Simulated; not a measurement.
# How the atoms of Sn vibrate

Sn in the tetragonal space group I4₁/amd. Drawn are two of the zone-centre modes. The arrows give direction and relative size of each atom's displacement. Modes computed with PBE by linear response (a plane-wave cutoff of 420 eV and 20 × 20 × 20 k-points), at the computed lattice constants.

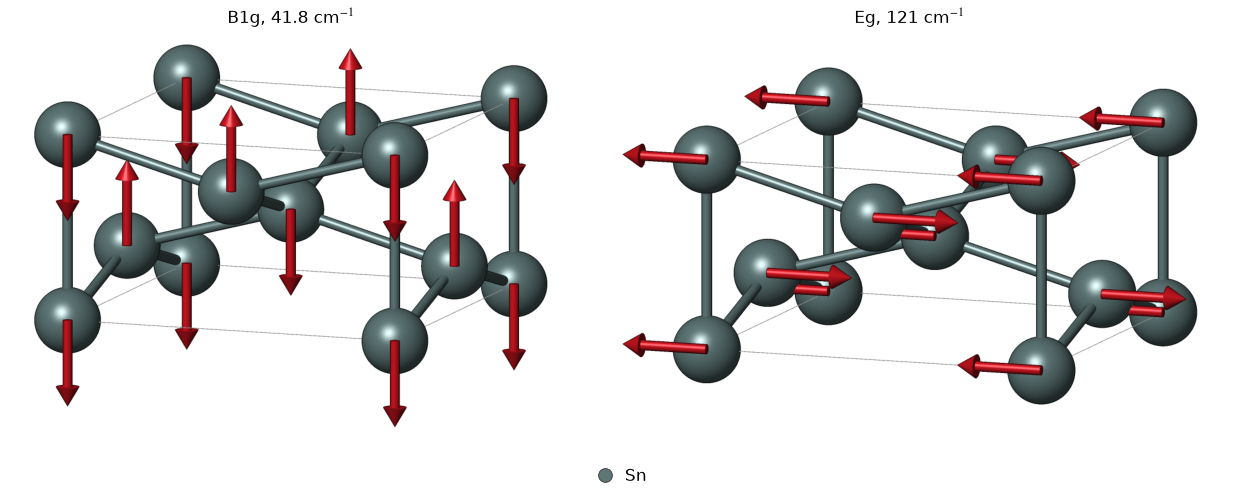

- The B1g mode at 41.8 cm⁻¹.
- The Eg mode at 121 cm⁻¹ is twofold, so the motion can also point elsewhere.

The run (DFPT phonons, PBE, Sn, 2 atoms, k-mesh 20×20×20, cutoff 420 eV) took 2 min on 8 threads of AMD EPYC 7571, shared host.
